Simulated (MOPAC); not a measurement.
System: CdS, space group F-43m (No. 216).

Starting cell:
```
Cd S
1.0
     0.00000    2.91650    2.91650
     2.91650    0.00000    2.91650
     2.91650    2.91650    0.00000
Cd S
1 1
Direct
  0.00000 0.00000 0.00000
  0.75000 0.75000 0.75000
```

Method: tight-binding or semiempirical theory, no spin polarisation; energies at scaled volumes of the given cell, shape and fractions fixed, counted from the fit's minimum, third-order Birch-Murnaghan fit (MOPAC 23.2.5). Level: PM7.

```json
{"setting": "k mesh", "value": "1×1×1"}
{"setting": "occupations", "value": "none"}
{"setting": "potentials", "value": "the method's own minimal valence basis"}
{"setting": "program settings", "value": "supercell 3,3,3"}
```

What does the calculation give for the energy against volume? The volume takes the values 23.32, 23.82, 24.31, 24.81, 25.30, 25.80, 26.30 Å³/atom.

A third-order Birch–Murnaghan fit gives V0 = 25.86 Å³/atom, B0 = 119 GPa and B′ = 4.5. The energy is 112 meV/atom at volume 23.32 Å³/atom and 3 meV/atom at 26.30 Å³/atom; the lowest computed point is at volume 25.80 Å³/atom (0 meV/atom), in a single well.

```json
{"volume (Å³/atom)": "23.32", "energy (meV/atom)": "112"}
{"volume (Å³/atom)": "23.82", "energy (meV/atom)": "70"}
{"volume (Å³/atom)": "24.31", "energy (meV/atom)": "38"}
{"volume (Å³/atom)": "24.81", "energy (meV/atom)": "17"}
{"volume (Å³/atom)": "25.30", "energy (meV/atom)": "5"}
{"volume (Å³/atom)": "25.80", "energy (meV/atom)": "0"}
{"volume (Å³/atom)": "26.30", "energy (meV/atom)": "3"}
```

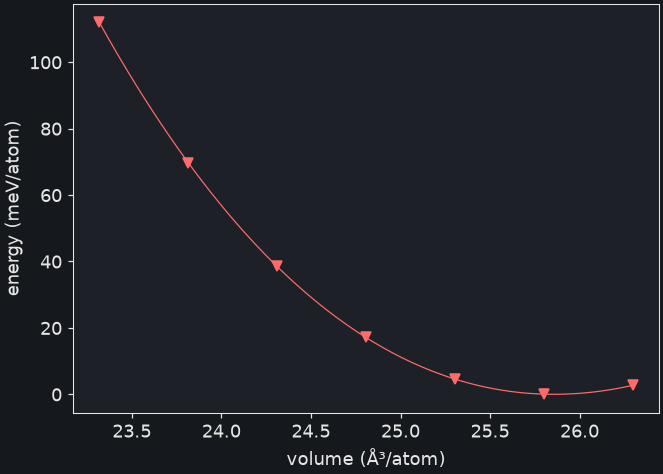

Note: gamma point supercell.

Cost: 8 timed runs behind this took 4.2 to 33 s of wall time each (median 4.5 s), on one thread of Arm Neoverse V1. Launch command: `mopac CdS.mop`. The hosts were shared with other jobs.
